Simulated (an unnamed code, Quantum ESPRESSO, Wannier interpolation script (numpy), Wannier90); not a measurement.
## Pd: spin Hall conductivity from Wannier functions

How well does Pd turn a charge current into a spin current?

Method: PBEsol, plane waves, spinors with spin–orbit coupling; Wannier interpolation on the unnamed code's states.

## 1. The structure

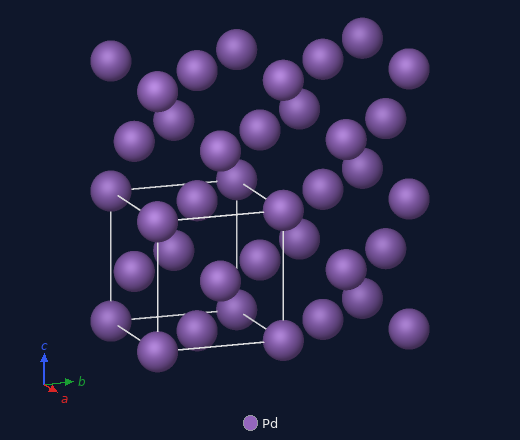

The cell as given, slightly off an axis (palladium purple). 1×2×2 cells are drawn. This picture shows the conventional cell, with its axes. Some periodic images of atoms are drawn too.

The cell is taken from the Crystallography Open Database. 

## 2. The state with spin–orbit coupling

Anomalous and spin Hall currents need spin–orbit coupling here, so the states are spinors from the start. The run fixes the density and the energy scale for the windows of the Wannier step. With the coupling on, the direction of the moments lowers the symmetry and decides which components may be finite. A path through the zone is solved too, as a test for the model.

Starting order: parallel moments, majority spin along (0.00, 0.00, 1.00).

Input file input.yaml:

```yaml
crystal:
  lattice:
    - [0.0, 1.9465, 1.9465]
    - [1.9465, 0.0, 1.9465]
    - [1.9465, 1.9465, 0.0]
  atoms:
    - { symbol: Pd, position: [0.0, 0.0, 0.0], spin: 0.6, spin_axis: [0.0, 0.0, 1.0] }
kpoints:
  mp_grid: { grid: [9, 9, 9] }
  band_path:
    path:
      - [0.0, 0.0, 0.0]
      - [0.5, 0.0, 0.5]
      - [0.625, 0.25, 0.625]
      - [0.375, 0.375, 0.75]
      - [0.0, 0.0, 0.0]
      - [0.5, 0.5, 0.5]
    npoints: 15
scf:
  occupations: { method: fermi_dirac, width: 0.05 }
  n_extra_bands: 10
  max_iter: 120
hamiltonian:
  xc: pbesol
  pseudopotentials: { kind: nc_fr }
magnetization:
  noncollinear: true
  spin_orbit: true
basis:
  ecutwfc: 890.0
output:
  write_bands: true
  eigenvalues: true
checkpoint:
  write: ck
```

Started as:

```
$ dft run input.yaml --threads 2 --pin off --max-ram 6144MiB --backend cpu --events-out ev --progress --plain --runs-dir out
```

Numbers of over 12 decimals in the logs are rounded to 6 here.

Output:

```text
Warning: basis.ecutwfc = 890 eV is below the records' recommended 1115.666836 eV, and the density's cutoff is lower with it unless basis.ecutrho_ratio is high enough to keep the records' density cutoff: compare with a run at a higher cutoff
scf.n_extra_bands = 10 over 18 filled bands (N_el = 18.0): the run solves 28 bands
Engine: dft, aarch64-unknown-linux-gnu
Pseudopotentials: kind: nc_fr
Pseudopotential: Pd, nc_fr, valence charge 18, recommended cutoff 1115.666836 eV (normal), Pd.nc_fr.paw (PseudoDojo's, or run here from an input of PseudoDojo's: the run reads no file of this project's for it)
Functional definition: PBEsol
  exchange = pbesol_x
  correlation = pbesol_c
Crystal: 1 atoms, lattice volume = 14.750 Å³
Basis set: ecut = 890 eV, 893 PW (Γ)
Bands: 28, of which v1, the nominal top of the filled ones, is band 18 counted from 1 (17 counted from 0)
Symmetry: 8 space group operations + 8 with time reversal
Magnetic group: BNS 139.537 (UNI 1197), of the structure as read, at distance tolerance 2.5e-5 Å
k-points: 75 of 729 (time reversal used)
Projection manifold: j_resolved (fully-relativistic pseudo-atomic orbitals)
Non-local potential: Pd, projectors of the file, l = 0: 2, l = 1: 4, l = 2: 4
Initial density: superposition of atomic densities (chi_scale 0.1, normalization cell)
Starting moments: Σ|m| = 0.6 μB on 1 of 1 site
Initial wavefunctions: pseudopotential atomic-orbital guess
Functional: x = pbesol(κ = 0.804, μ = 0.123457), c = pbesol(β = 0.046)
SCF iter   1: F=—  HF=-3670.503974 eV  |F-HF|=—  |Δ(HF+E_count)|=         —  Δρ=1.67e-1  dr2=3.79e0  dr2_m=4.24e-2  ethr=3.10e-3  |M|=3.80e-1 ∫|m|=3.95e-1 μB  |m|>n=0.0e0 m-floor=0.0e0 τ_xc=0.0e0 mc-row=0.0e0  β_m=0.30  ⟨swp⟩=9.3  Hψ=14039  notcnv=0  defer=53
preconditioner: auto → none  [metal: Δε(μ)=0.066 eV  Ē_g=15.651 eV  σ=0.050 eV  W_gap=0.30  n_scr=8 (ndim 8)  ℏωp=30.6 eV  f_vac=0.000  D(μ)=1.78/eV (n_scr^D=26)  sad-step TF]
SCF iter   2: F=—  HF=-3669.795958 eV  |F-HF|=—  |Δ(HF+E_count)|=   7.08e-1  Δρ=9.97e-2  dr2=1.36e0  dr2_m=2.00e-2  ethr=3.10e-3  |M|=3.78e-1 ∫|m|=3.98e-1 μB  |m|>n=0.0e0 m-floor=0.0e0 τ_xc=2.5e-5 mc-row=0.0e0  β_m=0.30  ⟨swp⟩=3.4  Hψ=4102  notcnv=0  defer=234
SCF iter   3: F=—  HF=-3669.438665 eV  |F-HF|=—  |Δ(HF+E_count)|=   3.57e-1  Δρ=3.13e-2  dr2=4.30e-2  dr2_m=8.16e-3  ethr=3.10e-3  |M|=3.86e-1 ∫|m|=4.07e-1 μB  |m|>n=0.0e0 m-floor=0.0e0 τ_xc=3.3e-5 mc-row=0.0e0  β_m=0.30  ⟨swp⟩=3.1  Hψ=3707  notcnv=0  defer=234
SCF iter   4: F=—  HF=-3669.433866 eV  |F-HF|=—  |Δ(HF+E_count)|=   4.80e-3  Δρ=1.23e-2  dr2=8.35e-3  dr2_m=5.08e-3  ethr=2.39e-4  |M|=3.75e-1 ∫|m|=3.98e-1 μB  |m|>n=0.0e0 m-floor=0.0e0 τ_xc=3.6e-5 mc-row=0.0e0  β_m=0.30  ⟨swp⟩=3.0  Hψ=4950  notcnv=0  defer=242
SCF iter   5: F=—  HF=-3669.432397 eV  |F-HF|=—  |Δ(HF+E_count)|=   1.47e-3  Δρ=9.24e-3  dr2=2.16e-4  dr2_m=2.89e-3  ethr=4.64e-5  |M|=3.69e-1 ∫|m|=3.93e-1 μB  |m|>n=0.0e0 m-floor=0.0e0 τ_xc=4.4e-5 mc-row=0.0e0  β_m=0.30  ⟨swp⟩=2.2  Hψ=2693  notcnv=0  defer=242
SCF iter   6: F=—  HF=-3669.432751 eV  |F-HF|=—  |Δ(HF+E_count)|=   3.54e-4  Δρ=7.37e-3  dr2=1.33e-5  dr2_m=1.84e-3  ethr=1.20e-6  |M|=3.62e-1 ∫|m|=3.86e-1 μB  |m|>n=0.0e0 m-floor=0.0e0 τ_xc=5.1e-5 mc-row=0.0e0  β_m=0.30  ⟨swp⟩=2.2  Hψ=3078  notcnv=0  defer=242
SCF iter   7: F=—  HF=-3669.432976 eV  |F-HF|=—  |Δ(HF+E_count)|=   2.25e-4  Δρ=6.04e-3  dr2=1.01e-6  dr2_m=1.23e-3  ethr=7.38e-8  |M|=3.55e-1 ∫|m|=3.80e-1 μB  |m|>n=0.0e0 m-floor=0.0e0 τ_xc=5.8e-5 mc-row=0.0e0  β_m=0.30  ⟨swp⟩=2.0  Hψ=3262  notcnv=0  defer=242
SCF iter   8: F=—  HF=-3669.433129 eV  |F-HF|=—  |Δ(HF+E_count)|=   1.53e-4  Δρ=5.08e-3  dr2=1.83e-6  dr2_m=8.73e-4  ethr=5.56e-10  |M|=3.49e-1 ∫|m|=3.74e-1 μB  |m|>n=0.0e0 m-floor=0.0e0 τ_xc=6.3e-5 mc-row=0.0e0  β_m=0.30  ⟨swp⟩=14.0  Hψ=11900  notcnv=0
Mixer restart at iter 8: flushing history
spin-set hold released at iteration 8 (site moments contracting): the magnetisation degrees of freedom join the quasi-Newton model from the next iteration; the mixer history was flushed
SCF iter   9: F=—  HF=-3669.433238 eV  |F-HF|=—  |Δ(HF+E_count)|=   1.09e-4  Δρ=4.40e-3  dr2=1.77e-6  dr2_m=6.53e-4  ethr=5.63e-9  |M|=3.43e-1 ∫|m|=3.68e-1 μB  |m|>n=0.0e0 m-floor=0.0e0 τ_xc=6.7e-5 mc-row=0.0e0  β_m=0.37  ⟨swp⟩=2.0  Hψ=3229  notcnv=0
[...]
SCF iter  15: F=—  HF=-3669.434997 eV  |F-HF|=—  |Δ(HF+E_count)|=   1.40e-4  Δρ=1.41e-3  dr2=1.60e-5  dr2_m=6.76e-5  ethr=4.32e-9  |M|=7.84e-2 ∫|m|=8.52e-2 μB  |m|>n=0.0e0 m-floor=0.0e0 τ_xc=1.4e-5 mc-row=0.0e0  β_m=0.80  ⟨swp⟩=3.4  Hψ=5577  notcnv=0  defer=131
SCF iter  16: F=-3669.435056 eV  HF=-3669.435030 eV  |F-HF|=2.57e-5  |Δ(HF+E_count)|=   3.34e-5  Δρ=1.76e-3  dr2=2.44e-5  dr2_m=1.06e-4  ethr=4.32e-9  |M|=6.07e-2 ∫|m|=6.58e-2 μB  |m|>n=0.0e0 m-floor=0.0e0 τ_xc=5.6e-6 mc-row=0.0e0  β_m=0.06  ⟨swp⟩=3.0  Hψ=4871  notcnv=0  defer=187
SCF iter  17: F=-3669.435099 eV  HF=-3669.435092 eV  |F-HF|=6.77e-6  |Δ(HF+E_count)|=   6.22e-5  Δρ=7.99e-4  dr2=8.51e-6  dr2_m=2.29e-5  ethr=4.32e-9  |M|=4.13e-2 ∫|m|=4.57e-2 μB  |m|>n=0.0e0 m-floor=0.0e0 τ_xc=2.4e-6 mc-row=0.0e0  β_m=0.62  ⟨swp⟩=3.3  Hψ=4997  notcnv=0  defer=201
SCF iter  18: F=-3669.435115 eV  HF=-3669.435109 eV  |F-HF|=6.36e-6  |Δ(HF+E_count)|=   1.63e-5  Δρ=7.38e-4  dr2=7.50e-6  dr2_m=1.96e-5  ethr=4.32e-9  |M|=3.12e-2 ∫|m|=3.29e-2 μB  |m|>n=0.0e0 m-floor=0.0e0 τ_xc=1.3e-6 mc-row=0.0e0  β_m=0.81  ⟨swp⟩=4.8  Hψ=6215  notcnv=0  defer=205
SCF iter  19: F=-3669.435092 eV  HF=-3669.435074 eV  |F-HF|=1.75e-5  |Δ(HF+E_count)|=   3.43e-5  Δρ=2.07e-3  dr2=7.43e-5  dr2_m=1.47e-4  ethr=4.32e-9  |M|=3.08e-2 ∫|m|=3.26e-2 μB  |m|>n=0.0e0 m-floor=0.0e0 τ_xc=2.5e-6 mc-row=0.0e0  β_m=0.81  ⟨swp⟩=3.0  Hψ=4606  notcnv=0  defer=205  recentre
SCF iter  20: F=-3669.435137 eV  HF=-3669.435137 eV  |F-HF|=3.00e-7  |Δ(HF+E_count)|=   6.29e-5  Δρ=9.12e-5  dr2=8.19e-7  dr2_m=3.31e-7  ethr=4.32e-9  |M|=1.86e-3 ∫|m|=1.89e-3 μB  |m|>n=0.0e0 m-floor=0.0e0 τ_xc=2.0e-8 mc-row=0.0e0  β_m=0.84  ⟨swp⟩=4.1  Hψ=5598  notcnv=0  defer=205
SCF iter  21: F=-3669.435137 eV  HF=-3669.435138 eV  |F-HF|=5.25e-7  |Δ(HF+E_count)|=   4.48e-7  Δρ=7.40e-5  dr2=6.30e-7  dr2_m=2.11e-8  ethr=4.32e-9  |M|=2.07e-4 ∫|m|=2.18e-4 μB  |m|>n=0.0e0 m-floor=0.0e0 τ_xc=7.7e-10 mc-row=0.0e0  β_m=0.70  ⟨swp⟩=2.0  Hψ=3175  notcnv=0  defer=205
SCF iter  22: F=-3669.435137 eV  HF=-3669.435137 eV  |F-HF|=3.50e-8  |Δ(HF+E_count)|=   1.58e-7  Δρ=2.14e-5  dr2=4.42e-8  dr2_m=3.87e-9  ethr=5.56e-10  |M|=1.94e-4 ∫|m|=2.03e-4 μB  |m|>n=0.0e0 m-floor=0.0e0 τ_xc=3.1e-10 mc-row=0.0e0  β_m=0.71  ⟨swp⟩=7.9  Hψ=9101  notcnv=0
SCF iter  23: F=-3669.435137 eV  HF=-3669.435137 eV  |F-HF|=1.50e-9  |Δ(HF+E_count)|=   1.02e-8  Δρ=5.21e-6  dr2=2.02e-9  dr2_m=2.56e-10  ethr=2.46e-10  |M|=7.43e-5 ∫|m|=7.86e-5 μB  |m|>n=0.0e0 m-floor=0.0e0 τ_xc=4.1e-11 mc-row=0.0e0  β_m=0.85  ⟨swp⟩=2.1  Hψ=3793  notcnv=0
SCF iter  24: F=-3669.435137 eV  HF=-3669.435137 eV  |F-HF|=2.73e-12  |Δ(HF+E_count)|=  2.77e-10  Δρ=3.95e-7  dr2=1.15e-11  dr2_m=1.29e-11  ethr=1.12e-11  |M|=4.09e-6 ∫|m|=4.62e-6 μB  |m|>n=0.0e0 m-floor=0.0e0 τ_xc=4.9e-13 mc-row=0.0e0  ⟨swp⟩=3.0  Hψ=4927  notcnv=0
at 2 of the mixer's solves, the last at iteration 18, it left a direction of its history that read negative out of its fit and stepped the other way along it
WARN: the starting moments were not kept: the SCF closed with an absolute magnetisation of 4.6e-6 μB, where they sum to 0.6 μB in size (1 site). That is at most 0.1 of that sum. Measured as dr2_m measures the in/out step, that magnetisation stands 1.6e-11 eV from none, at or under the dr2_threshold of 1.0e-7 eV: it is no larger than a step whose dr2_m would equal this threshold. The system may hold no moment; this SC [...]
SCF 1 converged in 24 iterations: F = -3669.435137 eV  dr2 = 1.15e-11
NSCF: frozen V_eff on 76 k-points
SCF converged after 24 iterations
Magnetization: |M| = 0.0000 μB,  M = (+0.0000, +0.0000, -0.0000) μB
Absolute magnetization: 0.0000 μB (∫|m|)
  site 0: m = (+0.0000, +0.0000, -0.0000) μB, |m| = 0.0000 μB  (R = 1.14 Å)
Free energy (F): -3669.435137 eV
Harris-Foulkes:  -3669.435137 eV  (|F-HF|=2.73e-12)
Internal energy: -3669.417085 eV  (E = F + TS)
E sigma→0 (E₀):  -3669.426111 eV
Entropy (-TS):   -0.018053 eV (-18.053 meV/atom)
Fermi energy:    19.645740 eV
--- Per-component energies (eV) ---
  E_band       = -139.900834
  E_kinetic    = 1236.058984
  E_local      = -2330.670499  (includes V_loc(G=0)·N_el)
  E_nonlocal   = 30.332912
  E_hartree    = 699.591496
  E_xc         = -557.413531
  E_vxc        = -474.805385  (∫ρ·V_xc dr)
  E_ewald      = -2747.316447
  E_smearing   = -0.018053  (= −TS)
  E_closure    = 0.000000  (closes the sum)
  Σ components = -3669.435137   (vs F -3669.435137, Δ=0.00e0)
--- Band table (eV; the first three rows and the last of 75) ---
  k-point 0: bands = [... 14 lower, 16.9667, 16.9667, 18.4573, 18.4573, 18.4573, 18.4573, 36.9946, 36.9946, ... 6 higher]
  k-point 1: bands = [... 14 lower, 17.0699, 17.0699, 18.3662, 18.3662, 18.4277, 18.4277, 37.3536, 37.3536, ... 6 higher]
  k-point 2: bands = [... 14 lower, 17.2770, 17.2770, 18.3914, 18.3914, 18.5879, 18.5879, 35.1407, 35.1407, ... 6 higher]
  k-point 74: bands = [... 14 lower, 19.3863, 19.3863, 19.8989, 19.8989, 23.9994, 23.9994, 30.2739, 30.2739, ... 6 higher]
```

Run time: 30 s. Hardware: 2 threads of Arm Neoverse V2, shared host; peak memory 0.37 GiB.

This step gave:

```yaml
fermi_energy: 19.65 eV
magnetization: 0 μB
```

The spin moment about the atom, smooth weight 0.5 Å wide vanishes on all atoms.

The moments are lost.

The cutoff lies under the one recommended for these potentials, to save time; total energies need not be converged at it.

## 3. The Wannier set

Hall sums need up to millions of k-points, far too many to solve directly. Wannier functions carry the Hamiltonian from a coarse mesh to any point. States in the frozen window are kept exactly on the mesh, and the wide outer window gives the s and p orbitals states to project on.

Trial orbitals: Pd 5s, Pd 5p and Pd 4d (18 spinor functions). The windows are counted from the Fermi energy of the run before: outer to 41.4 eV above it, frozen to 3.0 eV.

input.yaml, the sections that differ from step 2:

```yaml
kpoints:
  mp_grid: { grid: [9, 9, 9] }
checkpoint:
  read: ck
  post_process_only: true
output:
  wannier:
    kmesh: [6, 6, 6]
    projections:
      - { species: Pd, l: s, shell: 5 }
      - { species: Pd, l: p, shell: 5 }
      - { species: Pd, l: d, shell: 4 }
    seedname: w
    disentanglement: { window: [12.26, 61.01], frozen_window: [12.26, 22.65] }
# crystal, scf, hamiltonian, magnetization, basis: as in step 2
```

Output:

```text
[...]
Pd: the file doesn't list 5s, so it is added from the neutral free atom
Pd: the file doesn't list 5p, so it is added from the neutral free atom
[...]
Crystal: 1 atoms, lattice volume = 14.750 Å³
Basis set: ecut = 890 eV, 893 PW (Γ)
Bands: 28, of which v1, the nominal top of the filled ones, is band 18 counted from 1 (17 counted from 0)
Symmetry: 8 space group operations + 8 with time reversal
[...]
k-points: 75 of 729 (time reversal used)
Projection manifold: j_resolved (fully-relativistic pseudo-atomic orbitals)
[...]
Stability of the state it starts from, as read at its close in the noncollinear treatment: not read negative (Ritz values of 1 − χ₀K, real part plus size of imaginary part, from 0.075 to 0.076, by its mixing steps under the symmetry group of the SCF that read it)
Starting moments: Σ|m| = 0.6 μB on 1 of 1 site; this step starts from the density that it was given
[...]
NSCF: frozen V_eff on 75 k-points
SCF 1: post-processed at a frozen density
[...]
WARN: eigensolver did not converge (k=14): 2 band(s) unlocked after 20 sweeps at ethr=1.40e-12 eV (storage-precision floor; scheduled 1.00e-12 eV) (lowest unlocked band 26, counted from 0; max residual 5.61e-5 eV among the unlocked bands, 5.61e-5 eV over every band; other slots of this pass that fall short are told together in one closing line; warning suppressed until the next SCF loop or pass starts)
WARN: eigensolver did not converge in 2 slots of this pass, the one above among them; of largest residual over every band (k=14): 2 band(s) unlocked (lowest unlocked band 26, counted from 0; max residual 5.61e-5 eV among the unlocked bands, 5.61e-5 eV over every band); of lowest unlocked band (k=14): band 26
the Wannier pass solved 33 of the 216 points of its mesh, and has the states at the others by symmetry: states obtained by the crystal's operations at points that were solved too leave a residual of 7.59e-13 eV (read by the count's bands and the next), within 8.33e-6 eV
[...]
post-processed at a frozen density (a non-self-consistent diagonalisation pass)
Frozen density: held to its close (this run's Kohn–Sham map moves it by 1.032 times the closing residual that it is held to, a close tighter than 2.5e-8 e/Å³ being held as that figure; up to 4 times is held)
Magnetization: |M| = 0.0000 μB,  M = (-0.0000, +0.0000, -0.0000) μB
Absolute magnetization: 0.0000 μB (∫|m|)
  site 0: m = (+0.0000, +0.0000, -0.0000) μB, |m| = 0.0000 μB  (R = 1.14 Å)
Free energy (F): -3669.435137 eV
[...]
Internal energy: -3669.417085 eV  (E = F + TS)
E sigma→0 (E₀):  -3669.426111 eV
Entropy (-TS):   -0.018053 eV (-18.053 meV/atom)
Fermi energy:    19.645740 eV
[...]
--- Band table (eV; the first three rows and the last of 75) ---
  k-point 0: bands = [... 14 lower, 16.9667, 16.9667, 18.4573, 18.4573, 18.4573, 18.4573, 36.9946, 36.9946, ... 6 higher]
  k-point 1: bands = [... 14 lower, 17.0699, 17.0699, 18.3662, 18.3662, 18.4277, 18.4277, 37.3536, 37.3536, ... 6 higher]
  k-point 2: bands = [... 14 lower, 17.2770, 17.2770, 18.3914, 18.3914, 18.5879, 18.5879, 35.1407, 35.1407, ... 6 higher]
  k-point 74: bands = [... 14 lower, 19.3863, 19.3863, 19.8989, 19.8989, 23.9994, 23.9994, 30.2739, 30.2739, ... 6 higher]
```

The job ended after 36 s (2 threads; peak memory 0.72 GiB; 69 s of CPU time).

The run warns that some states missed the solver's threshold; the test on the path below shows whether that reached the model.

The run wrote the overlaps, projections and energies for the next step.

(Continued in part 2 of 2.)

[Logs and program files are shortened in this print: banners, set-up blocks, solver, clock and traceback lines can be left out without a mark of their own.]

[Logs are printed without paths, hosts, clocks, repeated set-up lines and the standing remarks that a program may print on its own settings, such as how far it seeks lower states.]

[Hosts, paths, dates, database ids (printed as entryN), source tags and the programs' standing remarks are cut or masked in the printed files.]

[Where a cell is said to come from a database of computed structures, the database is the Materials Project.]

[Lattice constants of own cells that a recipe calls measured were typed without a cited source.]

[This study's Quantum ESPRESSO runs used version 7.5.]
